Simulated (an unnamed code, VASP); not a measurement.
# LiAg: VASP beside the unnamed code

One calculation is typed for both programs; each brings its own data sets and cutoff. How far apart do they land? The cell comes out of the VASP series on this material, whose earlier steps may have relaxed, scaled or displaced it; both programs get it as it stands.

Calculated with the unnamed code; plane waves, with VASP 6.6.1 beside it; relaxation of cell and atoms at PBEsol with D3(BJ).

### 1. Starting point

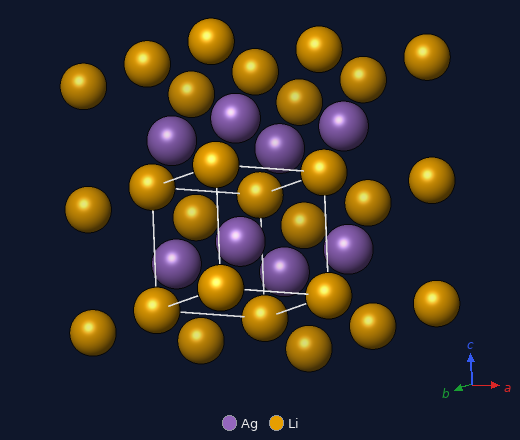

The starting structure, seen from a free direction (silver purple, lithium orange). 2×2×2 cells are drawn. Some periodic images of atoms are drawn too.

Structure file:

```cif
data_structure
_symmetry_space_group_name_H-M 'Pm-3m'
_symmetry_Int_Tables_number 221
_cell_length_a 3.0242
_cell_length_b 3.0242
_cell_length_c 3.0242
_cell_angle_alpha 90.000
_cell_angle_beta 90.000
_cell_angle_gamma 90.000
_cell_volume 27.66
loop_
_atom_site_label
_atom_site_type_symbol
_atom_site_symmetry_multiplicity
_atom_site_Wyckoff_symbol
_atom_site_fract_x
_atom_site_fract_y
_atom_site_fract_z
_atom_site_occupancy
Ag1 Ag 1 b 0.50000 0.50000 0.50000 1
Li1 Li 1 a 0.00000 0.00000 0.00000 1
```

### 2. VASP: relaxation of cell and atoms, PBEsol with D3(BJ)

The relaxed volume is the usual yardstick between codes: its relative difference is about their pressure difference at one cell divided by the bulk modulus.

Lines of VASP's logs that name or quote its potential files are left out.

The input, INCAR:

```
SYSTEM = LiAg
PREC = Accurate
ENCUT = 650
EDIFF = 1E-06
NELM = 100
ISMEAR = 1
SIGMA = 0.15
LREAL = .FALSE.
ALGO = Normal
GGA = PS
IVDW = 12
NBANDS = 13
LASPH = .TRUE.
LORBIT = 11
LWAVE = .FALSE.
LCHARG = .FALSE.
KPAR = 4
IBRION = 2
NSW = 50
ISIF = 3
EDIFFG = -0.006
```

The input, POSCAR:

```
LiAg
1.0
    3.0242450998      0.0000000000      0.0000000000
    0.0000000000      3.0242450998      0.0000000000
    0.0000000000      0.0000000000      3.0242450998
Ag Li
1 1
Direct
    0.5000000000      0.5000000000      0.5000000000
    0.0000000000      0.0000000000      0.0000000000
```

The input, KPOINTS:

```
Automatic mesh
0
Gamma
14 14 14
0 0 0
```

PAW data sets: Ag and Li_sv (PBE family, release 64).

Started as:

```console
mpirun -np 4 vasp_std
```

Numbers of over 12 decimals in the logs are rounded to 6 here.

The program printed:

```text
[banner, memory and clock lines left out]
running    4 mpi-ranks, on    1 nodes
 distrk:  each k-point on    1 cores,    4 groups
 distr:  one band on    1 cores,    1 groups

 POSCAR found type information on POSCAR AgLi
 POSCAR found :  2 types and       2 ions
|                                                                             |
|               ----> ADVICE to this user running VASP <----                  |
|                                                                             |
|     You enforced a specific xc type in the INCAR file but a different       |
|     [... a line on the potential file left out ...]
|     I HOPE YOU KNOW WHAT YOU ARE DOING!                                     |
|                                                                             |

 LDA part: xc-table for (Slater+PW92), standard interpolation
 POSCAR, INCAR and KPOINTS ok, starting setup
 FFT: planning ... GRIDC
 FFT: planning ... GRID_SOFT
 FFT: planning ... GRID
 WAVECAR not read
 entering main loop
       N       E                     dE             d eps       ncg     rms          rms(c)
DAV:   1     0.661306732721E+02    0.66131E+02   -0.74830E+03  3120   0.127E+03
DAV:   2    -0.480658696438E+01   -0.70937E+02   -0.66468E+02  3660   0.233E+02
DAV:   3    -0.644794686339E+01   -0.16414E+01   -0.16331E+01  4088   0.344E+01
DAV:   4    -0.648033311423E+01   -0.32386E-01   -0.32378E-01  3674   0.454E+00
DAV:   5    -0.648096548076E+01   -0.63237E-03   -0.63235E-03  3846   0.566E-01    0.608E+00
DAV:   6    -0.565123159928E+01    0.82973E+00   -0.47626E+00  3360   0.195E+01    0.283E+00
DAV:   7    -0.561872521435E+01    0.32506E-01   -0.10176E-01  3445   0.341E+00    0.115E+00
DAV:   8    -0.560864916415E+01    0.10076E-01   -0.38956E-03  3781   0.618E-01    0.198E-01
DAV:   9    -0.560792654044E+01    0.72262E-03   -0.76416E-04  3842   0.242E-01    0.290E-02
DAV:  10    -0.560792264169E+01    0.38987E-05   -0.22913E-05  3589   0.438E-02    0.653E-03
DAV:  11    -0.560792342334E+01   -0.78164E-06   -0.16340E-06  3553   0.133E-02
   1 F= -.64242759E+01 E0= -.64238914E+01  d E =-.642428E+01
 curvature:   0.00 expect dE= 0.000E+00 dE for cont linesearch  0.000E+00
 trial: gam= 0.00000 g(F)=  0.000E+00 g(S)=  0.467E-05 ort = 0.000E+00 (trialstep = 0.100E+01)
 search vector abs. value=  0.467E-05
 reached required accuracy - stopping structural energy minimisation
```

Hardware: 4 MPI ranks of AMD EPYC 7571, shared host.

From OUTCAR (step 2):

```text
ion  position               nearest neighbor table
   1  0.500  0.500  0.500-   2 2.62   2 2.62   2 2.62   2 2.62   2 2.62   2 2.62   2 2.62   2 2.62

  LATTYP: Found a simple cubic cell.
 ALAT       =     3.0242450998

 Subroutine GETGRP returns: Found 48 space group operations
 (whereof 48 operations were pure point group operations)

The static configuration has the point symmetry O_h .

 Found    120 irreducible k-points:

   k-points           NKPTS =    120   k-points in BZ     NKDIM =    120   number of bands    NBANDS=     13

   dimension x,y,z NGX =    28 NGY =   28 NGZ =   28
   dimension x,y,z NGXF=    56 NGYF=   56 NGZF=   56

   ENCUT  =  650.0 eV  47.77 Ry    6.91 a.u.   6.29  6.29  6.29*2*pi/ulx,y,z

   NELECT =      14.0000    total number of electrons

 k-points in reciprocal lattice and weights: Automatic mesh
   0.00000000  0.00000000  0.00000000       0.000
   0.07142857  0.00000000  0.00000000       0.002
   0.14285714  0.00000000  0.00000000       0.002
   0.21428571  0.00000000  0.00000000       0.002
   0.28571429  0.00000000  0.00000000       0.002
   0.35714286  0.00000000  0.00000000       0.002
   0.42857143  0.00000000  0.00000000       0.002
   0.50000000  0.00000000  0.00000000       0.001
   0.07142857  0.07142857  0.00000000       0.004
[...]
0.50000000  0.50000000  0.42857143       0.002
   0.50000000  0.50000000  0.50000000       0.000

 average (electrostatic) potential at core
       1 -73.0800       2 -57.8578

 E-fermi :   6.3462

 k-point     1 :       0.0000    0.0000    0.0000
  band No.  band energies     occupation
    ...
      3       0.4904      2.00000
      4       0.4904      2.00000
      5       2.2886      2.00000
      6       2.2886      2.00000
      7       2.2886      2.00000
      8      13.6648      0.00000
      9      13.6648      0.00000
     10      13.6648      0.00000
     11      18.9723      0.00000
     12      18.9723      0.00000
    ...

 k-point     2 :       0.0714    0.0000    0.0000
  band No.  band energies     occupation
    ...
      3       0.5012      2.00000
      4       0.5353      2.00000
      5       2.2511      2.00000
      6       2.2511      2.00000
      7       2.2917      2.00000
      8      13.1047      0.00000
      9      13.7978      0.00000
     10      13.7978      0.00000
     11      18.9449      0.00000
     12      19.5336      0.00000
    ...

 k-point     3 :       0.1429    0.0000    0.0000
  band No.  band energies     occupation
    ...
      3       0.5318      2.00000
      4       0.7049      2.00000
      5       2.1486      2.00000
      6       2.1486      2.00000
      7       2.3004      2.00000
      8      11.8649      0.00000
      9      14.1872      0.00000
     10      14.1872      0.00000
     11      18.8652      0.00000
     12      20.6851      0.00000
    ...

 Edisp (eV)   -0.81635

  Total       0.00803     0.00803     0.00803    -0.00000    -0.00000     0.00000
  in kB       0.46533     0.46533     0.46533    -0.00000    -0.00000     0.00000
  external pressure =        0.47 kB  Pullay stress =        0.00 kB

  energy-cutoff  :      650.00
  volume of cell :       27.66
      direct lattice vectors                 reciprocal lattice vectors
     3.024245100  0.000000000  0.000000000     0.330661030  0.000000000  0.000000000
     0.000000000  3.024245100  0.000000000     0.000000000  0.330661030  0.000000000
     0.000000000  0.000000000  3.024245100     0.000000000  0.000000000  0.330661030

 POSITION                                       TOTAL-FORCE (eV/Angst)
 -----------------------------------------------------------------------------------
      1.51212      1.51212      1.51212         0.000000      0.000000      0.000000
      0.00000      0.00000      0.00000         0.000000      0.000000      0.000000
 -----------------------------------------------------------------------------------
    total drift:                                0.000000      0.000000      0.000000

  FREE ENERGIE OF THE ION-ELECTRON SYSTEM (eV)
  ---------------------------------------------------
  free  energy   TOTEN  =        -6.4242758879 eV

  energy  without entropy=       -6.4231223054  energy(sigma->0) =       -6.42389136

 reached required accuracy - stopping structural energy minimisation

 total charge
# of ion       s       p       d       tot
------------------------------------------
    1        0.531   0.285   9.112   9.928
    2        2.042   0.089   0.000   2.131
--------------------------------------------------
tot          2.573   0.374   9.112  12.059

[... 3 further parts left out ...]
```

CONTCAR:

```
LiAg
   1.00000000000000
     3.0242450997999999    0.0000000000000000    0.0000000000000000
     0.0000000000000000    3.0242450997999999    0.0000000000000000
     0.0000000000000000    0.0000000000000000    3.0242450997999999
  Ag              Li
     1     1
Direct
     0.5000000000000000    0.5000000000000000    0.5000000000000000
     0.0000000000000000    0.0000000000000000    0.0000000000000000
```

### 3. The unnamed code: relaxation of cell and atoms, PBEsol with D3(BJ)

The unnamed code runs on its default PAW (the set named soft_2) files.

The same cell, functional, mesh and smearing now go to the unnamed code, which takes its cutoff from its data sets.

The input, input.yaml:

```yaml
crystal:
  lattice:
    - [3.0242450998, 0.0, 0.0]
    - [0.0, 3.0242450998, 0.0]
    - [0.0, 0.0, 3.0242450998]
  atoms:
    - { symbol: Ag, position: [0.5, 0.5, 0.5] }
    - { symbol: Li, position: [0.0, 0.0, 0.0] }
hamiltonian:
  xc: pbesol
  pseudopotentials: { kind: paw }
  dispersion: d3bj
kpoints:
  mp_grid: { grid: [14, 14, 14] }
scf:
  occupations: { method: methfessel_paxton, width: 0.15 }
relax:
  f_tol: 0.01
  max_steps: 60
  cell: { stress_tol: 0.05 }
output:
  forces: true
  stress: true
```

Started as:

```console
dft run input.yaml --threads 4 --pin off --max-ram 9216MiB --backend cpu --events-out ev --progress --plain --runs-dir out
```

The program printed:

```text
Engine: dft, x86_64-unknown-linux-gnu
Pseudopotentials: kind: paw
Pseudopotential: Ag, paw, valence charge 19, recommended cutoff 420 eV (normal), Ag.paw
Pseudopotential: Li, paw, valence charge 3, recommended cutoff 420 eV (normal), Li.paw
Functional definition: PBEsol
  exchange = pbesol_x
  correlation = pbesol_c
Crystal: 2 atoms, lattice volume = 27.660 Å³
Basis set: ecut = 420 eV, 515 PW (Γ), exchange–correlation on 48×48×48 points (8 copies of the dense FFT grid, shifted against one another)
Bands: 15, of which v1, the nominal top of the filled ones, is band 11 counted from 1 (10 counted from 0)
Symmetry: 48 space group operations
Space group: Pm-3m (ITA 221), of the structure as read, at distance tolerance 3.0e-5 Å
k-points: 120 of 2744
Non-local potential: Ag, projectors of the file, l = 0: 3, l = 1: 2, l = 2: 2, l = 3: 1
Non-local potential: Li, projectors of the file, l = 0: 3, l = 1: 2, l = 2: 1
PAW form: soft (Blöchl's): semilocal exchange-correlation on the pseudo side does not see the compensation charge
PAW frozen core: Ag, regenerated for the run's functional, and the local potential with it (the file was generated under x = pbe(κ = 0.804, μ = 0.219515), c = pbe(β = 0.066725))
PAW one-centre angular grid: Ag, 590 points (default); XC on 64 Gauss nodes
PAW one-centre angular grid: Li, 110 points (default); XC on 64 Gauss nodes
Initial density: superposition of atomic densities (neutral atoms: chi_scale 0, normalization atom), corrected by the library's trained network
Initial wavefunctions: pseudopotential atomic-orbital guess
Functional: x = pbesol(κ = 0.804, μ = 0.123457), c = pbesol(β = 0.046)
SCF iter   1: F=—  HF=-7726.400692 eV  |F-HF|=—  |Δ(HF+E_count)|=         —  Δρ=6.66e-3  dr2=1.17e-2  ethr=1.77e-3  ⟨swp⟩=4.3  Hψ=7919  notcnv=0
preconditioner: auto → none  [metal: Δε(μ)=0.039 eV  Ē_g=11.665 eV  σ=0.150 eV  W_gap=0.21  n_scr=6 (ndim 8)  ℏωp=24.5 eV  f_vac=0.000  D(μ)=0.83/eV (n_scr^D=6)  sad-step TF]
SCF iter   2: F=—  HF=-7726.397304 eV  |F-HF|=—  |Δ(HF+E_count)|=   3.39e-3  S|Δr|=    0.00e0  Δρ=1.47e-3  dr2=4.12e-4  ethr=5.31e-5  ⟨swp⟩=2.5  Hψ=3851  notcnv=0
SCF iter   3: F=—  HF=-7726.397074 eV  |F-HF|=—  |Δ(HF+E_count)|=   2.30e-4  S|Δr|=    0.00e0  Δρ=4.93e-4  dr2=2.37e-5  ethr=1.87e-6  ⟨swp⟩=2.6  Hψ=2463  notcnv=0
SCF iter   4: F=—  HF=-7726.397061 eV  |F-HF|=—  |Δ(HF+E_count)|=   1.26e-5  S|Δr|=    0.00e0  Δρ=9.66e-5  dr2=2.50e-6  ethr=1.08e-7  ⟨swp⟩=2.0  Hψ=2997  notcnv=0
SCF iter   5: F=-7726.397061 eV  HF=-7726.397061 eV  |F-HF|=2.97e-8  |Δ(HF+E_count)|=   1.22e-7  S|Δr|=    0.00e0  Δρ=1.19e-5  dr2=3.00e-8  ethr=4.55e-10  ⟨swp⟩=3.0  Hψ=7250  notcnv=0
SCF 1 converged in 5 iterations: F = -7726.397061 eV  dr2 = 3.00e-8
  greatest PAW one-centre occupation: 1.001 electrons in one spin orbital (limit 2), on the Ag atom at site 0 (counted from 0), in its partial waves of l = 0
relax step   1: F+E_penalty+E_count = -7726.39706130 eV  Δ(F+E_penalty+E_count) = +0.000e0 eV  max|allowed force component| = 2.021e-28 eV/Å  Δτ_max = 0.0000 Å  P = +0.138 GPa  Ω = 27.660 Å³  (5 SCF iters, dr2 threshold 1.00e-7 eV, accepted)
[...]
relax step   2: F+E_penalty+E_count = -7726.39707754 eV  Δ(F+E_penalty+E_count) = -1.624e-5 eV  max|allowed force component| = 4.227e-29 eV/Å  Δτ_max = 0.0000 Å  P = +0.008 GPa  Ω = 27.718 Å³  energy of the carried Pulay correction = -1.029e-5 eV  (4 SCF iters, dr2 threshold 4.74e-8 eV, accepted)
[...]
relax step   3: F+E_penalty+E_count = -7726.39708836 eV  Δ(F+E_penalty+E_count) = -1.083e-5 eV  max|allowed force component| = 4.174e-29 eV/Å  Δτ_max = 0.0000 Å  P = +0.007 GPa  Ω = 27.718 Å³  stress off target by 7.31e-3 GPa  SCF on the basis re-selected at this cell (its energy is not comparable with the rows above)  (4 SCF iters)
basis re-selected at this cell: Δ(F+E_penalty+E_count) = -1.083e-5 eV, ΔP = -0.001 GPa vs the last step (what re-selecting the basis moved, of the pressure what is left beyond the Pulay correction that the steps carried, after the strain that the cell walked since its last selection, with what the two solves' SCF thresholds leave and, on support functions, any second-order correction that the steps lacked; it is no m [...]
SCF converged after 4 iterations
Stability not checked: this state was not tested for a lower state beside it, because cold or Methfessel-Paxton smearing, or corrected tetrahedra, fill the levels in a way that the test cannot read (fill_not_monotonic; see scf.lower_state_search)
Free energy (F): -7726.397088 eV
Harris-Foulkes:  -7726.397088 eV  (|F-HF|=3.64e-12)
Internal energy: -7726.395946 eV  (E = F + TS)
E sigma→0 (E₀):  -7726.396803 eV
Entropy (-TS):   -0.001142 eV (-0.571 meV/atom)
Fermi energy:    12.101003 eV
--- Per-component energies (eV) ---
  E_band       = -396.688688
  E_kinetic    = 551.570139
  E_local      = -2798.969791  (includes V_loc(G=0)·N_el)
  E_nonlocal   = 48.374930
  E_hartree    = 1237.130402
  E_xc         = -195.344817
  E_vxc        = -249.527166  (∫ρ·V_xc dr)
  E_paw        = -3853.673401  (= ΣΔE_a)
  E_vpaw       = -422.398061  (= ΣTr[D̂ρ^β])
  E_aug_tail   = 0.000328  (compensation charges beyond the density's cutoff)
  E_ewald      = -2714.991644
  E_disp       = -0.814831  (pairwise vdW)
  E_core_change = 0.322739  (= ΣΔE_core)
  E_smearing   = -0.001142  (= −TS)
  E_closure    = 0.000000  (closes the sum)
  Σ components = -7726.397088   (vs F -7726.397088, Δ=0.00e0)
--- Forces (eV/Å), atoms counted from 1 ---
  atom   1  Ag     0.00000000    -0.00000000    -0.00000000
  atom   2  Li    -0.00000000    -0.00000000    -0.00000000
  max |Σ_I F_I| component: 8.48e-29 eV/Å
--- Stress (GPa, compression-positive) ---
        0.007312      -0.000000      -0.000000
       -0.000000       0.007312      -0.000000
       -0.000000      -0.000000       0.007312
  P = ⅓ Tr σ = 0.0073 GPa (0.073 kbar)
--- Relaxed structure (2 steps of the walk, 2 accepted, 1 SCFs on fresh bases) ---
  F+E_penalty+E_count = -7726.39708836 eV   max|allowed force component| = 4.174e-29 eV/Å   (the final SCF, on the basis selected at the relaxed cell)
  cell:  # Å, volume = 27.7184 Å³
    - [3.026377, 0, 0]
    - [0, 3.026377, 0.0]
    - [0.0, 0.0, 3.026377]
  atoms:
    - { symbol: Ag, position: [0.500000, 0.500000, 0.500000] }
    - { symbol: Li, position: [0, 0, 0] }
```

It took 1.4 s on 4 threads of Intel Xeon Platinum 8488C (Sapphire Rapids), shared host; peak memory 0.42 GiB.

### 4. Side by side

Known differences besides the PAW data sets themselves: both relaxations stop at a tolerance, which leaves soft axes loose, and VASP keeps its plane-wave basis; the data sets hold 22 valence electrons in the unnamed code (default PAW (the set named soft_2) files) and 14 in VASP; the cutoff is 420 eV in the unnamed code and 650 eV in VASP; the unnamed code makes its cores anew for this functional, VASP keeps those of its PBE data sets; the unnamed code adds a Pulay correction to the stress that steers its cell, VASP none. Total energies have different zeros and are not compared.

Compared:

| quantity | unnamed code | VASP | difference |
| --- | --- | --- | --- |
| volume (Å³) | 27.72 | 27.66 | +0.21 % |
| edge a after relaxation, in the typed setting (Å) | 3.026 | 3.024 | +0.07 % |

The walks stopped with 0.01 GPa left in the unnamed code and 0.05 GPa in VASP; each walk ends within a tolerance, so the volume difference is uncertain by about these residues over the bulk modulus, most in soft cells.

### 5. Summary of results

```
difference in volume (relaxation of cell and atoms, PBEsol with D3(BJ)) : 0.21 %
```

The difference in volume is 0.21 % (relaxation of cell and atoms, PBEsol with D3(BJ)), within the 1.2 % picked in this series as the mark of a large difference, as far as the stopping tolerances let one tell. How closely two codes agree says nothing of how well the functional describes the real material.

[Lines on the potential files, build, host, timing and source positions are cut from VASP's logs without a mark.]

[Logs are printed without paths, hosts, clocks, repeated set-up lines and the standing remarks that a program may print on its own settings, such as how far it seeks lower states.]

[Hosts, paths, dates, database ids (printed as entryN), source tags and the programs' standing remarks are cut or masked in the printed files.]
